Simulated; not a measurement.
## CdSe under biaxial strain, [001] free

How do the gap, the valleys and the masses of CdSe change in a film strained to its substrate, grown along [001]? The cell was relaxed beforehand at this level; its volume lies 0.3 % under that of the starting entry.

Main program and level: unnamed code; DFT r2SCAN, scalar-relativistic, plane waves, PAW; PAW set soft_1.

## Step 1: The starting structure

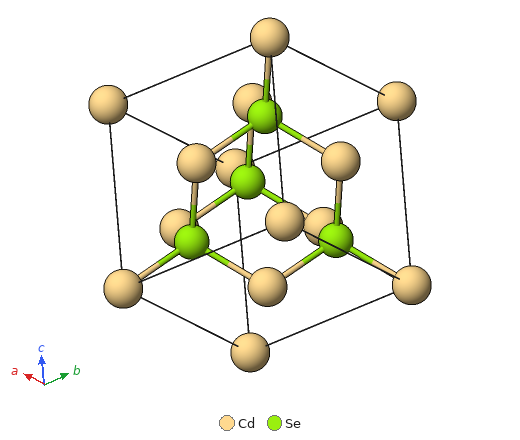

The cell as given, from a free direction (cadmium orange, selenium green). This picture shows the conventional cell, with its axes. Bonds to atoms that aren't drawn are left out. Some periodic images of atoms are drawn too.

## Step 2: Tighter thresholds

The runs that follow take small differences, which need a base closer to rest than an ordinary relaxation gives.

File input.yaml:

```yaml
crystal:
  lattice:
    - [0.0, 3.0669793905, 3.0669793905]
    - [3.0669793905, 0.0, 3.0669793905]
    - [3.0669793905, 3.0669793905, 0.0]
  atoms:
    - { symbol: Cd, position: [0.0, 0.0, 0.0] }
    - { symbol: Se, position: [0.25, 0.25, 0.25] }
kpoints:
  mp_grid: { grid: [6, 6, 6] }
hamiltonian:
  xc: r2scan
  pseudopotentials: { kind: paw, paw: { folder: soft_1 } }
scf:
  occupations: { method: fixed }
output:
  forces: true
  stress: true
  eigenvalues: true
relax:
  adjacent_minimum: "off"
  f_tol: 0.001
  max_steps: 60
  cell: { stress_tol: 0.01 }
```

Launch:

```console
$ dft run input.yaml --threads 4 --pin off --max-ram 9216MiB --backend cpu --events-out ev --progress --plain --runs-dir out
```

Numbers of over 12 decimals in the logs are rounded to 6 here.

Output:

```text
Engine: dft, aarch64-unknown-linux-gnu
Pseudopotentials: kind: paw
Pseudopotential: Cd, paw, valence charge 20, recommended cutoff 500 eV (meta_gga), soft_1/Cd.paw
Pseudopotential: Se, paw, valence charge 16, recommended cutoff 500 eV (meta_gga), soft_1/Se.paw
Functional definition: r2SCAN
  parameter k0 = 0.174
  parameter k1 = 0.065
  parameter a1 = 4.9479
[...]
--- Relaxed structure (1 steps of the walk, 1 accepted, 1 SCFs on fresh bases) ---
  F+E_penalty+E_count = -13747.90819758 eV   max|allowed force component| = 7.257e-17 eV/Å   (the final SCF, on the basis selected at the relaxed cell)
  cell:  # Å, volume = 57.6982 Å³
    - [0.0, 3.0669793905, 3.0669793905]
    - [3.0669793905, 0.0, 3.0669793905]
    - [3.0669793905, 3.0669793905, 0.0]
  atoms:
    - { symbol: Cd, position: [0.0, 0.0, 0.0] }
    - { symbol: Se, position: [0.25, 0.25, 0.25] }
[key lines of the parts left out:]
SCF converged after 5 iterations
Free energy (F): -13747.908198 eV
Fermi energy:    6.644726 eV
P = ⅓ Tr σ = -0.0006 GPa (-0.006 kbar)
```

Elapsed: 3.1 s, on 4 threads of Arm Neoverse V2, shared host; peak memory 0.48 GiB; 10 s of CPU time.

Little changed from the start: no atom moved by 0.005 Å and no cell edge by 0.1 %.

Numbers from this step:

| Property | Result |
| --- | --- |
| free energy | -13747.9082 eV |
| pressure | -5.60e-4 GPa |
| energy per atom | -6873.9541 eV |
| volume per atom | 28.85 Å³/atom |
| VBM k | 0, 0, 0 |
| CBM k | 0, 0, 0 |
| gap on the ground-state mesh | 1.032 eV |
| direct gap on the ground-state mesh | 1.032 eV |

## Step 3: Cell, strain +0 %

A self-consistent run at this geometry gives its density, potential and energy.

The unstrained member of the series.

input.yaml, the sections that differ from step 2:

```yaml
scf:
  occupations: { method: gaussian, width: 0.02 }
# crystal, kpoints, hamiltonian, output: as in step 2
# relax: removed
```

Output:

```text
[...]
Crystal: 2 atoms, lattice volume = 57.698 Å³
Basis set: ecut = 500 eV, 1459 PW (Γ), exchange–correlation on 128×128×128 points (64 copies of the dense FFT grid, shifted against one another)
Bands: 22, of which v1, the nominal top of the filled ones, is band 18 counted from 1 (17 counted from 0)
Symmetry: 24 space group operations
[...]
--- Band table (eV; the first three rows and the last of 16) ---
  k-point 0: bands = [... 14 lower, -1.0978, 6.6447, 6.6447, 6.6447, 7.6764, 13.1241, 13.1241, 13.1241]
  k-point 1: bands = [... 14 lower, -1.0983, 5.0468, 6.4446, 6.4446, 8.9193, 12.8067, 13.4420, 13.4420]
  k-point 2: bands = [... 14 lower, -1.0734, 3.2307, 6.0871, 6.0871, 9.4830, 13.5723, 13.6563, 13.6563]
  k-point 15: bands = [... 14 lower, -0.6537, 2.7635, 4.5607, 4.5968, 11.3602, 11.6588, 14.7222, 15.1171]
[key lines of the parts left out:]
SCF converged after 8 iterations
Free energy (F): -13747.908198 eV
Fermi energy:    7.160766 eV
P = ⅓ Tr σ = -0.0006 GPa (-0.006 kbar)
```

Wall time 1.7 s (4 threads); peak memory 0.46 GiB; 5.6 s of CPU time.

The pressure is 0.00 GPa.

The run ends at a pressure of 0.00 GPa.

## Step 4: Band edges, strain +0 %

The curvature is taken from levels at small steps around each extremum, in 13 directions and at two step lengths.

input.yaml, the sections that differ from step 3:

```yaml
scf:
  occupations: { method: gaussian, width: 0.01 }
  n_extra_bands: 8
output:
  eigenvalues: true
  eigenstates:
    kpoints:
      - [0.0, 0.0, 0.0]
      - [0.0, 0.003904999, 0.003904999]
      - [0.003904999, 0.0, 0.003904999]
      - [0.003904999, 0.003904999, 0.0]
      - [0.002761252, 0.002761252, 0.005522503]
      - [-0.002761252, 0.002761252, 0.0]
      - [0.002761252, 0.005522503, 0.002761252]
      - [-0.002761252, 0.0, 0.002761252]
      [... 98 more points cut here ...]
checkpoint:
  read: start.run
  write: ck
  compress: false
  write_wavefunctions: false
  write_every: 100000
# crystal, kpoints, hamiltonian: as in step 3
```

Output:

```text
[...]
Crystal: 2 atoms, lattice volume = 57.698 Å³
Basis set: ecut = 500 eV, 1459 PW (Γ), exchange–correlation on 128×128×128 points (64 copies of the dense FFT grid, shifted against one another)
Bands: 26, of which v1, the nominal top of the filled ones, is band 18 counted from 1 (17 counted from 0)
Symmetry: 24 space group operations
[...]
k-points: 16 of 216 (time reversal used)
[...]
--- Band table (eV; the first three rows and the last of 16) ---
  k-point 0: bands = [... 14 lower, -1.0978, 6.6447, 6.6447, 6.6447, 7.6764, 13.1241, 13.1241, 13.1241, ... 4 higher]
  k-point 1: bands = [... 14 lower, -1.0983, 5.0468, 6.4446, 6.4446, 8.9193, 12.8067, 13.4420, 13.4420, ... 4 higher]
  k-point 2: bands = [... 14 lower, -1.0734, 3.2307, 6.0871, 6.0871, 9.4830, 13.5723, 13.6563, 13.6563, ... 4 higher]
  k-point 15: bands = [... 14 lower, -0.6537, 2.7635, 4.5607, 4.5968, 11.3602, 11.6588, 14.7222, 15.1171, ... 4 higher]
[key lines of the parts left out:]
SCF converged after 2 iterations
Free energy (F): -13747.908198 eV
Fermi energy:    7.160611 eV
```

Elapsed: 5.1 s, on 4 threads; peak memory 0.46 GiB.

Principal masses from central differences at 0.008 and 0.03 1/Å; none where several bands meet, where no mass tensor could be fitted or where the gap at the point is too small for a parabola. Band extrema:

```
      band  point  k1  k2  k3  valleys in the zone  degeneracy  E - E_VBM (eV)  direct gap there (eV)  m1 (m_e)  m2 (m_e)  m3 (m_e)  DOS mass of one valley (m_e)  conductivity mass (m_e)  non-parabolicity (1/eV)
conduction      Γ   0   0   0                    1           1           1.032                  1.032    0.0924    0.0924    0.0924                        0.0924                   0.0924                     0.95
   valence      Γ   0   0   0                    1           3               0                  1.032         -         -         -                             -                        -                        -
```

The gap is 1.032 eV. Spin–orbit coupling, left out, would remix the top valence bands.

## Step 5: Cell, strain -0.5 %

The strain in the plane is imposed. The free axis is adjusted in a few runs until its stress vanishes, with the ions relaxed where symmetry leaves them free; the last run is shown.

The cell differs from the one that the last finished run ended in (c 4.337 → 4.316 Å, α 60.0 → 60.2°, β 60.0 → 60.2°, γ 60.0 → 59.6°; other edges change by under 0.2 %).

input.yaml, the sections that differ from step 4:

```yaml
crystal:
  lattice:
    - [0.0, 3.0516444935, 3.0890959954]
    - [3.0516444935, 0.0, 3.0890959954]
    - [3.0516444935, 3.0516444935, 0.0]
  atoms:
    - { symbol: Cd, position: [0.0, 0.0, 0.0] }
    - { symbol: Se, position: [0.25, 0.25, 0.25] }
scf:
  occupations: { method: gaussian, width: 0.02 }
output:
  forces: true
  stress: true
  eigenvalues: true
# kpoints, hamiltonian: as in step 4
# checkpoint: removed
```

Output:

```text
[...]
Crystal: 2 atoms, lattice volume = 57.535 Å³
Basis set: ecut = 500 eV, 1459 PW (Γ), exchange–correlation on 128×128×128 points (64 copies of the dense FFT grid, shifted against one another)
Bands: 22, of which v1, the nominal top of the filled ones, is band 18 counted from 1 (17 counted from 0)
Symmetry: 8 space group operations
[...]
--- Band table (eV; the first three rows and the last of 30) ---
  k-point 0: bands = [... 14 lower, -1.0627, 6.6578, 6.6970, 6.6970, 7.7217, 13.1633, 13.1633, 13.1678]
  k-point 1: bands = [... 14 lower, -1.0638, 5.0822, 6.4660, 6.4997, 8.9653, 12.8466, 13.4780, 13.4911]
  k-point 2: bands = [... 14 lower, -1.0386, 3.2589, 6.0997, 6.1471, 9.5267, 13.5873, 13.6952, 13.7334]
  k-point 29: bands = [... 14 lower, -0.7177, 2.6627, 4.9147, 4.9147, 10.2160, 10.8970, 16.1514, 17.5194]
[key lines of the parts left out:]
SCF converged after 8 iterations
Free energy (F): -13747.907794 eV
Fermi energy:    7.209491 eV
P = ⅓ Tr σ = 0.1433 GPa (1.433 kbar)
```

It took 2.5 s on 4 threads; peak memory 0.49 GiB; 9 s of CPU time.

With a free strain of +0.72 %, built into this cell, the stress on the free axis is gone.

## Step 6: Band edges, strain -0.5 %

input.yaml, the sections that differ from step 5:

```yaml
scf:
  occupations: { method: gaussian, width: 0.01 }
  n_extra_bands: 8
output:
  eigenvalues: true
  eigenstates:
    kpoints:
      - [0.0, 0.0, 0.0]
      - [0.0, 0.003885474, 0.003885474]
      - [0.003885474, 0.0, 0.003885474]
      - [0.003933159, 0.003933159, 0.0]
      - [0.002747445, 0.002747445, 0.005494891]
      - [-0.002747445, 0.002747445, 0.0]
      - [0.002781164, 0.005528609, 0.002747445]
      - [-0.002781164, -3.3718e-05, 0.002747445]
      [... 98 more points cut here ...]
checkpoint:
  read: start.run
  write: ck
  compress: false
  write_wavefunctions: false
  write_every: 100000
# crystal, kpoints, hamiltonian: as in step 5
```

Output:

```text
[...]
Crystal: 2 atoms, lattice volume = 57.535 Å³
Basis set: ecut = 500 eV, 1459 PW (Γ), exchange–correlation on 128×128×128 points (64 copies of the dense FFT grid, shifted against one another)
Bands: 26, of which v1, the nominal top of the filled ones, is band 18 counted from 1 (17 counted from 0)
Symmetry: 8 space group operations
[...]
k-points: 30 of 216 (time reversal used)
[...]
--- Band table (eV; the first three rows and the last of 30) ---
  k-point 0: bands = [... 14 lower, -1.0627, 6.6578, 6.6970, 6.6970, 7.7217, 13.1633, 13.1633, 13.1678, ... 4 higher]
  k-point 1: bands = [... 14 lower, -1.0638, 5.0822, 6.4660, 6.4997, 8.9653, 12.8466, 13.4780, 13.4911, ... 4 higher]
  k-point 2: bands = [... 14 lower, -1.0386, 3.2589, 6.0998, 6.1471, 9.5267, 13.5873, 13.6952, 13.7334, ... 4 higher]
  k-point 29: bands = [... 14 lower, -0.7177, 2.6628, 4.9147, 4.9147, 10.2160, 10.8970, 16.1514, 17.5194, ... 4 higher]
[key lines of the parts left out:]
SCF converged after 2 iterations
Free energy (F): -13747.907794 eV
Fermi energy:    7.209395 eV
```

Wall time 5.8 s (4 threads); peak memory 0.48 GiB.

Principal masses from central differences at 0.008 and 0.03 1/Å; none where several bands meet, where no mass tensor could be fitted or where the gap at the point is too small for a parabola. Band extrema:

```
      band  point  k1  k2  k3  valleys in the zone  degeneracy  E - E_VBM (eV)  direct gap there (eV)  m1 (m_e)  m2 (m_e)  m3 (m_e)  DOS mass of one valley (m_e)  conductivity mass (m_e)  non-parabolicity (1/eV)
conduction      Γ   0   0   0                    1           1           1.025                  1.025    0.0922    0.0922    0.0937                        0.0927                   0.0927                     0.95
   valence      Γ   0   0   0                    1           2               0                  1.025         -         -         -                             -                        -                        -
```

The gap is 1.025 eV, -7 meV against the first member of the series.

## Step 7: Cell, strain +0.5 %

The cell differs from the one that the last finished run ended in (a 4.342 → 4.333 Å, b 4.342 → 4.333 Å, c 4.316 → 4.359 Å, α 60.2 → 59.8°, β 60.2 → 59.8°, γ 59.6 → 60.4°).

input.yaml, the sections that differ from step 6:

```yaml
crystal:
  lattice:
    - [0.0, 3.0823142875, 3.0448627856]
    - [3.0823142875, 0.0, 3.0448627856]
    - [3.0823142875, 3.0823142875, 0.0]
  atoms:
    - { symbol: Cd, position: [0.0, 0.0, 0.0] }
    - { symbol: Se, position: [0.25, 0.25, 0.25] }
scf:
  occupations: { method: gaussian, width: 0.02 }
output:
  forces: true
  stress: true
  eigenvalues: true
# kpoints, hamiltonian: as in step 6
# checkpoint: removed
```

Output:

```text
[...]
Crystal: 2 atoms, lattice volume = 57.856 Å³
Basis set: ecut = 500 eV, 1459 PW (Γ), exchange–correlation on 128×128×128 points (64 copies of the dense FFT grid, shifted against one another)
Bands: 22, of which v1, the nominal top of the filled ones, is band 18 counted from 1 (17 counted from 0)
Symmetry: 8 space group operations
[...]
--- Band table (eV; the first three rows and the last of 30) ---
  k-point 0: bands = [... 14 lower, -1.1294, 6.5941, 6.5941, 6.6315, 7.6319, 13.0835, 13.0881, 13.0881]
  k-point 1: bands = [... 14 lower, -1.1305, 5.0123, 6.3914, 6.4240, 8.8745, 12.7647, 13.3955, 13.4124]
  k-point 2: bands = [... 14 lower, -1.1042, 3.2039, 6.0291, 6.0752, 9.4393, 13.5100, 13.5815, 13.6707]
  k-point 29: bands = [... 14 lower, -0.7639, 2.7012, 4.7892, 4.7892, 10.0936, 10.6718, 16.2024, 17.3824]
[key lines of the parts left out:]
SCF converged after 8 iterations
Free energy (F): -13747.907808 eV
Fermi energy:    7.131700 eV
P = ⅓ Tr σ = -0.1443 GPa (-1.443 kbar)
```

Wall time 2.5 s (4 threads); peak memory 0.49 GiB.

With a free strain of -0.72 %, built into this cell, the stress on the free axis is gone.

## Step 8: Band edges, strain +0.5 %

input.yaml, the sections that differ from step 7:

```yaml
scf:
  occupations: { method: gaussian, width: 0.01 }
  n_extra_bands: 8
output:
  eigenvalues: true
  eigenstates:
    kpoints:
      - [0.0, 0.0, 0.0]
      - [0.0, 0.003924524, 0.003924524]
      - [0.003924524, 0.0, 0.003924524]
      - [0.00387684, 0.00387684, 0.0]
      - [0.002775058, 0.002775058, 0.005550116]
      - [-0.002775058, 0.002775058, 0.0]
      - [0.00274134, 0.005516397, 0.002775058]
      - [-0.00274134, 3.3718e-05, 0.002775058]
      [... 98 more points cut here ...]
checkpoint:
  read: start.run
  write: ck
  compress: false
  write_wavefunctions: false
  write_every: 100000
# crystal, kpoints, hamiltonian: as in step 7
```

Output:

```text
[...]
Crystal: 2 atoms, lattice volume = 57.856 Å³
Basis set: ecut = 500 eV, 1459 PW (Γ), exchange–correlation on 128×128×128 points (64 copies of the dense FFT grid, shifted against one another)
Bands: 26, of which v1, the nominal top of the filled ones, is band 18 counted from 1 (17 counted from 0)
Symmetry: 8 space group operations
[...]
k-points: 30 of 216 (time reversal used)
[...]
--- Band table (eV; the first three rows and the last of 30) ---
  k-point 0: bands = [... 14 lower, -1.1294, 6.5941, 6.5941, 6.6315, 7.6319, 13.0835, 13.0881, 13.0881, ... 4 higher]
  k-point 1: bands = [... 14 lower, -1.1305, 5.0123, 6.3914, 6.4240, 8.8745, 12.7647, 13.3955, 13.4124, ... 4 higher]
  k-point 2: bands = [... 14 lower, -1.1042, 3.2039, 6.0291, 6.0752, 9.4393, 13.5100, 13.5815, 13.6707, ... 4 higher]
  k-point 29: bands = [... 14 lower, -0.7638, 2.7013, 4.7892, 4.7892, 10.0936, 10.6718, 16.2024, 17.3824, ... 4 higher]
[key lines of the parts left out:]
SCF converged after 2 iterations
Free energy (F): -13747.907808 eV
Fermi energy:    7.131706 eV
```

Elapsed: 5.7 s, on 4 threads; peak memory 0.48 GiB; 22 s of CPU time.

Principal masses from central differences at 0.008 and 0.03 1/Å; none where several bands meet, where no mass tensor could be fitted or where the gap at the point is too small for a parabola; none for the valence maximum, since another band lies close below it and the curvature changes within a few kT or between the two step lengths. Band extrema:

```
      band  point  k1  k2  k3  valleys in the zone  degeneracy  E - E_VBM (eV)  direct gap there (eV)  m1 (m_e)  m2 (m_e)  m3 (m_e)  DOS mass of one valley (m_e)  conductivity mass (m_e)  non-parabolicity (1/eV)
conduction      Γ   0   0   0                    1           1               1                      1    0.0911    0.0925    0.0925                         0.092                    0.092                     0.96
   valence      Γ   0   0   0                    1           1               0                      1         -         -         -                             -                        -                        -
```

The gap is 1.000 eV, -31 meV against the first member of the series.

## Step 9: Cell, strain -1 %

The cell differs from the one that the last finished run ended in (a 4.333 → 4.347 Å, b 4.333 → 4.347 Å, c 4.359 → 4.294 Å, α 59.8 → 60.4°, β 59.8 → 60.4°, γ 60.4 → 59.2°).

input.yaml, the sections that differ from step 8:

```yaml
crystal:
  lattice:
    - [0.0, 3.0363095966, 3.1112126003]
    - [3.0363095966, 0.0, 3.1112126003]
    - [3.0363095966, 3.0363095966, 0.0]
  atoms:
    - { symbol: Cd, position: [0.0, 0.0, 0.0] }
    - { symbol: Se, position: [0.25, 0.25, 0.25] }
scf:
  occupations: { method: gaussian, width: 0.02 }
output:
  forces: true
  stress: true
  eigenvalues: true
# kpoints, hamiltonian: as in step 8
# checkpoint: removed
```

Output:

```text
[...]
Crystal: 2 atoms, lattice volume = 57.366 Å³
Basis set: ecut = 500 eV, 1443 PW (Γ), exchange–correlation on 128×128×128 points (64 copies of the dense FFT grid, shifted against one another)
Bands: 22, of which v1, the nominal top of the filled ones, is band 18 counted from 1 (17 counted from 0)
Symmetry: 8 space group operations
[...]
--- Band table (eV; the first three rows and the last of 30) ---
  k-point 0: bands = [... 14 lower, -1.0265, 6.6707, 6.7511, 6.7511, 7.7677, 13.2056, 13.2056, 13.2144]
  k-point 1: bands = [... 14 lower, -1.0282, 5.1185, 6.4882, 6.5566, 9.0126, 12.8841, 13.5208, 13.5429]
  k-point 2: bands = [... 14 lower, -1.0002, 3.2886, 6.1133, 6.2092, 9.5705, 13.5728, 13.7699, 13.8130]
  k-point 29: bands = [... 14 lower, -0.6935, 2.6457, 4.9805, 4.9805, 10.2819, 11.0116, 16.1275, 17.5903]
[key lines of the parts left out:]
SCF converged after 8 iterations
Free energy (F): -13747.906630 eV
Fermi energy:    7.259553 eV
P = ⅓ Tr σ = 0.2873 GPa (2.873 kbar)
```

It took 2.3 s on 4 threads; peak memory 0.48 GiB.

With a free strain of +1.44 %, built into this cell, the stress on the free axis is gone.

[end of part 1 of 3]

[Launcher and loader lines and one remark on files are left out of these logs.]

[Logs are printed without paths, hosts, clocks, repeated set-up lines and the standing remarks that a program may print on its own settings, such as how far it seeks lower states.]

[Hosts, paths, dates, database ids (printed as entryN), source tags and the programs' standing remarks are cut or masked in the printed files.]
